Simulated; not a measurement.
# Geometry relaxation, with input and output: ScAl3

System: ScAl3 (4 atoms in the cell).
Method: DFT LDA, scalar-relativistic, plane waves, PAW, no spin polarisation.

The structure derives from a Materials Project entry. It belongs to a series of runs on one base structure; here: relaxed again at 18 GPa on a finer mesh. Figures and captions count atoms from 1; the log counts them from 0 in places.

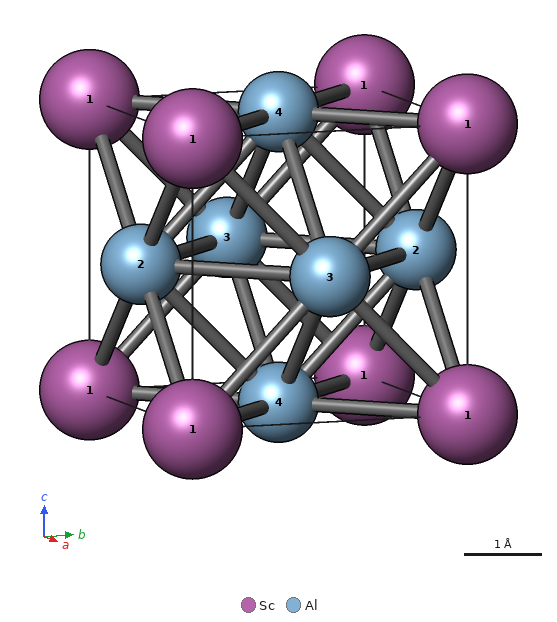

Figure 1. The input geometry (ball-and-stick view of the cell of the calculation, seen slightly off an axis; atoms are numbered from 1 in the order of the input).

## Input
```yaml
crystal:
  lattice:
    - [3.8480526193, 0.0, 0.0]
    - [0.0, 3.8480526193, 0.0]
    - [0.0, 0.0, 3.8480526193]
  atoms:
    - { symbol: Sc, position: [0.0, 0.0, 0.0] }
    - { symbol: Al, position: [0.5, 0.0, 0.5] }
    - { symbol: Al, position: [0.0, 0.5, 0.5] }
    - { symbol: Al, position: [0.5, 0.5, 0.0] }
basis:
  ecutwfc: 420
kpoints:
  mp_grid: { grid: [12, 12, 12] }
hamiltonian:
  xc: lda
scf:
  occupations: { method: fermi_dirac, width: 0.15 }
output:
  forces: true
  stress: true
  eigenvalues: true
relax:
  adjacent_minimum: "off"
  f_tol: 0.001
  max_steps: 60
  cell: { stress_tol: 0.02, p_target: 18.0 }
```

Run as:
```bash
dft run input.yaml --threads 1 --pin off --max-ram 3072MiB --backend cpu --events-out ev --progress --plain --runs-dir out
```

## Log
```
band count auto-derived: 15 (N_el = 20.0; filled up to band 10; 14 by the electrons, moments and atoms)
Engine: dft, x86_64-unknown-linux-gnu
Pseudopotentials: kind: paw
Pseudopotential: Sc, paw, valence charge 11, recommended cutoff 420 eV (normal), Sc.paw
Pseudopotential: Al, paw, valence charge 3, recommended cutoff 420 eV (normal), Al.paw
Functional definition: SPW92
  exchange = slater_x
  correlation = pw_c
Crystal: 4 atoms, lattice volume = 56.980 Å³
Basis set: ecut = 420 eV, 1141 PW (Γ)
Bands: 15, of which v1, the nominal top of the filled ones, is band 10 counted from 1 (9 counted from 0)
Symmetry: 48 space group operations
Space group: Pm-3m (ITA 221), of the structure as read, at distance tolerance 3.8e-5 Å
k-points: 84 of 1728
Non-local potential: Sc, projectors of the file, l = 0: 3, l = 1: 2, l = 2: 3, l = 3: 1
Non-local potential: Al, projectors of the file, l = 0: 2, l = 1: 2, l = 2: 1
PAW form: soft (Blöchl's): semilocal exchange-correlation on the pseudo side does not see the compensation charge
PAW frozen core: Sc, regenerated for the run's functional, and the local potential with it (the file was generated under x = pbe(κ = 0.804, μ = 0.2195149727645171), c = pbe(β = 0.06672455060314922))
PAW frozen core: Al, regenerated for the run's functional, and the local potential with it (the file was generated under x = pbe(κ = 0.804, μ = 0.2195149727645171), c = pbe(β = 0.06672455060314922))
PAW one-centre angular grid: Sc, 590 points (default); XC on 64 Gauss nodes
PAW one-centre angular grid: Al, 110 points (default); XC on 64 Gauss nodes
Initial density: superposition of atomic densities (neutral atoms: chi_scale 0, normalization atom), corrected by the library's trained network
Initial wavefunctions: pseudopotential atomic-orbital guess
Functional: x = slater, c = lda
SCF iter   1: F=—  HF=-3629.267601 eV  |F-HF|=—  |Δ(HF+E_count)|=         —  Δρ=5.34e-3  dr2=3.08e-2  ethr=1.77e-3  ⟨swp⟩=5.5  Hψ=7359  notcnv=0
preconditioner: auto → none  [metal: Δε(μ)=0.050 eV  Ē_g=6.580 eV  σ=0.150 eV  W_gap=0.08  n_scr=6 (ndim 8)  ℏωp=17.0 eV  f_vac=0.000  D(μ)=1.07/eV (n_scr^D=6)  sad-step TF]
SCF iter   2: F=—  HF=-3629.262418 eV  |F-HF|=—  |Δ(HF+E_count)|=   5.18e-3  Δρ=3.51e-3  dr2=1.54e-2  ethr=1.54e-4  ⟨swp⟩=1.0  Hψ=1932  notcnv=0
SCF iter   3: F=—  HF=-3629.258208 eV  |F-HF|=—  |Δ(HF+E_count)|=   4.21e-3  Δρ=7.42e-4  dr2=4.06e-4  ethr=7.70e-5  ⟨swp⟩=2.0  Hψ=1712  notcnv=0
SCF iter   4: F=—  HF=-3629.258114 eV  |F-HF|=—  |Δ(HF+E_count)|=   9.42e-5  Δρ=1.09e-4  dr2=3.68e-6  ethr=2.03e-6  ⟨swp⟩=2.8  Hψ=2242  notcnv=0
SCF iter   5: F=—  HF=-3629.258114 eV  |F-HF|=—  |Δ(HF+E_count)|=   5.89e-7  Δρ=1.06e-5  dr2=1.53e-7  ethr=1.84e-8  ⟨swp⟩=2.2  Hψ=1800  notcnv=0
SCF iter   6: F=-3629.258114 eV  HF=-3629.258114 eV  |F-HF|=1.49e-10  |Δ(HF+E_count)|=   4.68e-8  Δρ=1.05e-6  dr2=4.28e-10  ethr=5.00e-10  ⟨swp⟩=4.7  Hψ=4447  notcnv=0
the search or the solves at the SCF's close seem to have found levels that the self-consistency loop had missed (the run counts 1). By its estimate they hold under 1e-12 electrons; where the run keeps them, the occupations were computed again with them
SCF 1 converged in 6 iterations: F = -3629.258114 eV  dr2 = 4.28e-10
  greatest PAW one-centre occupation: 0.998 electrons in one spin orbital (limit 2), on the Sc atom at site 0 (counted from 0), in its partial waves of l = 0
relax step   1: F+E_penalty+E_count = -3629.25811432 eV  Δ(F+E_penalty+E_count) = +0.000e0 eV  max|allowed force component| = 9.244e-31 eV/Å  Δτ_max = 0.0000 Å  P = +18.010 GPa  Ω = 56.980 Å³  (6 SCF iters, dr2 threshold 1.00e-7 eV, accepted)
Initial density: handed on by an earlier stage of this run
Initial wavefunctions: pseudopotential atomic-orbital guess (no wavefunctions were taken with the density)
iter 1 solved again at ethr=3.03e-8 eV; its pass at ethr=3.10e-3 eV (dr2=6.06e-6 eV) is discarded
SCF iter   1: F=—  HF=-3629.258113 eV  |F-HF|=—  |Δ(HF+E_count)|=         —  Δρ=1.03e-6  dr2=4.48e-10  ethr=3.03e-8  ⟨swp⟩=2.7  Hψ=10474  notcnv=0
eigensolver tolerance schedule: the retry pair's looser diagonalisation over-reported the residual by 13506.07 of it (diagonalisation noise at 0.15 of the residual, at the tolerance the schedule requests for it); recorded, not acted on — ethr = c·dr2/N_el stays at c = 1.0e-1
preconditioner: auto → none  [metal: Δε(μ)=0.050 eV  Ē_g=6.607 eV  σ=0.150 eV  W_gap=0.08  n_scr=6 (ndim 8)  ℏωp=17.0 eV  f_vac=0.000  D(μ)=1.10/eV (n_scr^D=6)]
SCF iter   2: F=—  HF=-3629.258114 eV  |F-HF|=—  |Δ(HF+E_count)|=   1.00e-6  Δρ=4.97e-7  dr2=5.84e-11  ethr=2.24e-12  ⟨swp⟩=2.3  Hψ=2213  notcnv=0
iter 3 did not close the SCF: its close was put off for the readings that it lacked (scf_convergence_deferred on its scf_iter line)
SCF iter   3: F=-3629.258114 eV  HF=-3629.258114 eV  |F-HF|=0.00e0  |Δ(HF+E_count)|=  6.37e-12  Δρ=1.27e-7  dr2=4.51e-12  ethr=1.00e-12  ⟨swp⟩=1.0  Hψ=1260  notcnv=0
iter 4 did not close the SCF: its close was put off for the readings that it lacked (scf_convergence_deferred on its scf_iter line)
SCF iter   4: F=-3629.258114 eV  HF=-3629.258114 eV  |F-HF|=4.55e-13  |Δ(HF+E_count)|=    0.00e0  Δρ=4.77e-9  dr2=8.57e-15  ethr=1.00e-12  ⟨swp⟩=1.0  Hψ=1260  notcnv=0
iter 5 did not close the SCF: its close was put off for the readings that it lacked (scf_convergence_deferred on its scf_iter line)
SCF iter   5: F=-3629.258114 eV  HF=-3629.258114 eV  |F-HF|=9.09e-13  |Δ(HF+E_count)|=  9.09e-13  Δρ=1.87e-9  dr2=9.18e-16  ethr=1.00e-12  ⟨swp⟩=1.0  Hψ=1260  notcnv=0
iter 6 did not close the SCF: its close was put off for the readings that it lacked (scf_convergence_deferred on its scf_iter line)
SCF iter   6: F=-3629.258114 eV  HF=-3629.258114 eV  |F-HF|=0.00e0  |Δ(HF+E_count)|=  9.09e-13  Δρ=3.07e-10  dr2=7.99e-17  ethr=1.00e-12  ⟨swp⟩=1.0  Hψ=1260  notcnv=0
SCF iter   7: F=-3629.258114 eV  HF=-3629.258114 eV  |F-HF|=1.82e-12  |Δ(HF+E_count)|=  1.82e-12  Δρ=7.14e-11  dr2=6.60e-18  ethr=1.00e-12  ⟨swp⟩=1.1  Hψ=2883  notcnv=0
SCF 2 converged in 7 iterations: F = -3629.258114 eV  dr2 = 6.60e-18
relax step   2: F+E_penalty+E_count = -3629.25811432 eV  Δ(F+E_penalty+E_count) = -1.373e-10 eV  max|allowed force component| = 5.100e-31 eV/Å  Δτ_max = 0.0000 Å  P = +18.010 GPa  Ω = 56.980 Å³  stress off target by 1.01e-2 GPa  SCF on the basis re-selected at this cell (its energy is not comparable with the rows above)  (7 SCF iters)
```

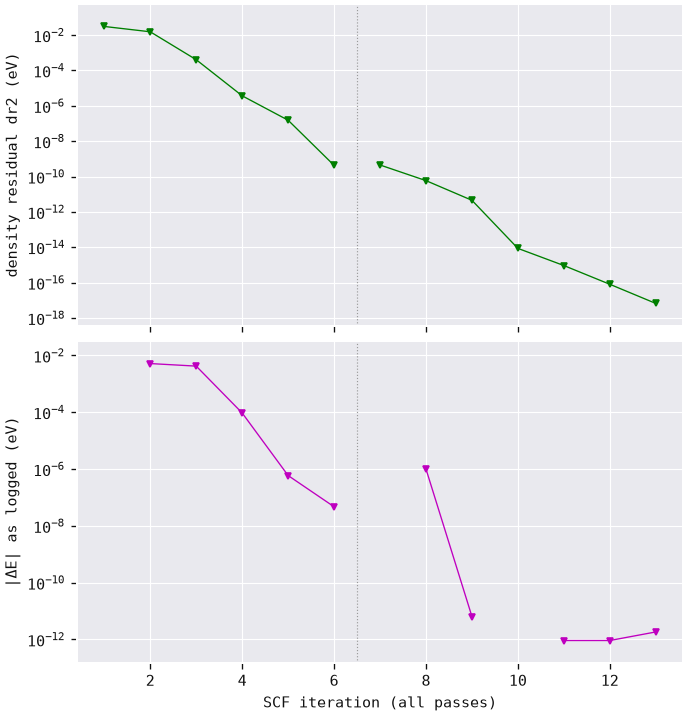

Figure 2. Convergence of the self-consistent field: density residual dr2 and size of the energy change against the SCF iteration. The dotted lines part the SCF passes of the relaxation: geometry steps, rejected trials and re-solves on a re-selected basis. The passes take 6 and 7 iterations.

```
basis re-selected at this cell: Δ(F+E_penalty+E_count) = -1.373e-10 eV, ΔP = -0.000 GPa vs the last step (what re-selecting the basis moved, of the pressure what is left beyond the Pulay correction that the steps carried, after the strain that the cell walked since its last selection, with what the two solves' SCF thresholds leave and, on support functions, any second-order correction that the steps lacked; it is no measure of the basis error at this ecutwfc). This SCF's stress stands 1.01e-2 GPa from its target on what of the cell is left free (relax.cell.stress_tol is 2.00e-2 GPa) and its largest allowed force component is 5.10e-31 eV/Å (relax.f_tol is 1.00e-3 eV/Å): within both
SCF converged after 7 iterations
Free energy (F): -3629.258114 eV
Harris-Foulkes:  -3629.258114 eV  (|F-HF|=1.82e-12)
Internal energy: -3629.176092 eV  (E = F + TS)
E sigma→0 (E₀):  -3629.217103 eV
Entropy (-TS):   -0.082022 eV (-20.506 meV/atom)
Fermi energy:    11.123585 eV
--- Per-component energies (eV) ---
  E_band       = -84.445631
  E_kinetic    = 346.407245
  E_local      = -940.590819  (includes V_loc(G=0)·N_el)
  E_nonlocal   = 123.825983
  E_hartree    = 372.013620
  E_xc         = -228.081156
  E_vxc        = -225.303789  (∫ρ·V_xc dr)
  E_paw        = -2242.881295  (= ΣΔE_a)
  E_vpaw       = -132.811486  (= ΣTr[D̂ρ^β])
  E_aug_tail   = -0.000004  (compensation charges beyond the density's cutoff)
  E_ewald      = -1060.341739
  E_core_change = 0.472072  (= ΣΔE_core)
  E_smearing   = -0.082022  (= −TS)
  E_closure    = 0.000000  (closes the sum)
  Σ components = -3629.258114   (vs F -3629.258114, Δ=0.00e0)
--- Forces (eV/Å), atoms counted from 1 ---
  atom   1  Sc    -0.00000000    -0.00000000     0.00000000
  atom   2  Al     0.00000000    -0.00000000     0.00000000
  atom   3  Al    -0.00000000    -0.00000000     0.00000000
  atom   4  Al     0.00000000    -0.00000000     0.00000000
  max |Σ_I F_I| component: 1.25e-30 eV/Å
--- Stress (GPa, compression-positive) ---
       18.010079       0.000000       0.000000
        0.000000      18.010079       0.000000
        0.000000       0.000000      18.010079
  P = ⅓ Tr σ = 18.0101 GPa (180.101 kbar)
--- Band table (eV; the first three rows and the last of 84) ---
  k-point 0: bands = ["-36.7474", "-15.8127", "-15.8127", "-15.8127", "0.2039", "8.2375", "8.2375", "9.3196", "9.3196", "9.3196", "12.3928", "12.4728", "12.4728", "12.4728", "17.3262"]
  k-point 1: bands = ["-36.7472", "-15.8180", "-15.8123", "-15.8123", "0.2782", "7.6944", "8.2878", "9.3111", "9.3111", "9.6427", "12.4501", "12.4501", "12.4996", "12.7205", "16.4370"]
  k-point 2: bands = ["-36.7465", "-15.8323", "-15.8113", "-15.8113", "0.4988", "6.7190", "8.4336", "9.2851", "9.2851", "10.1380", "12.4058", "12.4058", "12.5752", "13.4700", "15.4716"]
  k-point 83: bands = ["-36.7369", "-15.8668", "-15.8668", "-15.8668", "6.0162", "6.0162", "6.0162", "6.0472", "8.1267", "8.1267", "8.1267", "12.5939", "14.1601", "14.1601", "16.0738"]
--- Relaxed structure (1 steps of the walk, 1 accepted, 1 SCFs on fresh bases) ---
  F+E_penalty+E_count = -3629.25811432 eV   max|allowed force component| = 5.100e-31 eV/Å   (the final SCF, on the basis selected at the relaxed cell)
  cell:  # Å, volume = 56.9801 Å³
    - [3.8480526193, 0.0, 0.0]
    - [0.0, 3.8480526193, 0.0]
    - [0.0, 0.0, 3.8480526193]
  atoms:
    - { symbol: Sc, position: [0.0, 0.0, 0.0] }
    - { symbol: Al, position: [0.5, 0.0, 0.5] }
    - { symbol: Al, position: [0.0, 0.5, 0.5] }
    - { symbol: Al, position: [0.5, 0.5, 0.0] }
```

## Trajectory as extended XYZ (Å, eV, eV/Å), 2 frames, from step=1 to step=2
```
4
Lattice="3.8481 0.0000 0.0000 0.0000 3.8481 0.0000 0.0000 0.0000 3.8481" Properties=species:S:1:pos:R:3:forces:R:3 step=1 energy=-3629.25811 pressure_GPa=18.01
Sc    0.0000    0.0000    0.0000    0.0000   0.0000   0.0000
Al    1.9240    0.0000    1.9240    0.0000   0.0000   0.0000
Al    0.0000    1.9240    1.9240    0.0000   0.0000   0.0000
Al    1.9240    1.9240    0.0000    0.0000   0.0000   0.0000
4
Lattice="3.8481 0.0000 0.0000 0.0000 3.8481 0.0000 0.0000 0.0000 3.8481" Properties=species:S:1:pos:R:3:forces:R:3 step=2 energy=-3629.25811 pressure_GPa=18.01
Sc    0.0000    0.0000    0.0000    0.0000   0.0000   0.0000
Al    1.9240    0.0000    1.9240    0.0000   0.0000   0.0000
Al    0.0000    1.9240    1.9240    0.0000   0.0000   0.0000
Al    1.9240    1.9240    0.0000    0.0000   0.0000   0.0000
```

## Key numbers

- outcome: converged
- space group (tolerance 0.01 Å): Pm-3m (221)
- electrons treated: 20
- free energy: −3629.2581 eV
- Fermi energy: 11.124 eV
- gap on the k-point mesh: none (metallic)
- pressure: 18.01 GPa
- final volume: 56.98 Å³
- largest force (length of the vector) at the end: under 0.001 eV/Å
- final cell: a = 3.848 Å, b = 3.848 Å, c = 3.848 Å, α = 90.00°, β = 90.00°, γ = 90.00°
- hardware: 1 thread of Intel Xeon (Granite Rapids), 32 GiB of memory available, shared host
- wall time: 4.9 s
- peak memory: 0.4 GiB

## Remarks

Results for this metal are sensitive to the k-point mesh. The cell was relaxed to the target pressure of the input; what is minimised is then the enthalpy E + pV.
